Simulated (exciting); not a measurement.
Two BSE runs for the Zr L₃ edge of Li2ZrN2, space group P-3m1. Run A: exciting, all-electron LAPW+lo, LDA, exchange and screened direct term (singlet BSE), 5×5×2 shifted k points, 25 conduction bands, |G+q| up to 3 bohr⁻¹ (2 in the exchange term), full RPA screening with nempty = 47, Lorentzian half width 0.79 eV. Run B differs in one setting: k mesh, kernel cutoff, basis, band set, screening or width.

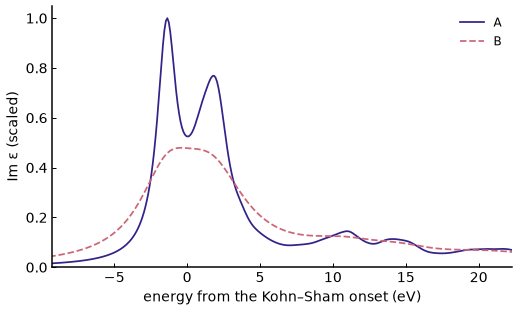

Energy from the Kohn–Sham onset, core level to the lowest empty state found on the meshes used; one zero for both, scaled to A's maximum.

**Question.** Which is the likeliest?

The half width (eV) from 0.79 to 2.37. Against run A the r.m.s. difference is 38 %. The highest maximum lies at -0.5 eV (0.48), against -1.4 eV (1.00). Only the width of each line changes; the area stays. A table step wider than the lines misses their tops. Other settings could leave a like mark; this is the change that was made.

Measured cost of this study's runs, whether or not they are used above (exciting, LDA, LAPW, Li2ZrN2, 5 atoms), on shared hosts:

| run | k-mesh | empty bands | hardware | runs | wall time |
| --- | --- | --- | --- | --- | --- |
| SCF | 5×5×3 | – | 2 MPI ranks of Arm Neoverse V1 | 2 | 32 to 34 s each |
| core-level BSE | 5×5×2 | 25 | 2 MPI ranks of Arm Neoverse V1 | 1 | 15 min |
| core-level BSE, from stored matrix elements | 5×5×2 | 25 | 2 threads of Arm Neoverse V1 | 1 | 1.9 min |

Each time is that of one step. Some steps read the files of earlier runs, which need not all be listed here.

[Hosts, paths, dates, database ids (printed as entryN), source tags and the programs' standing remarks are cut or masked in the printed files.]
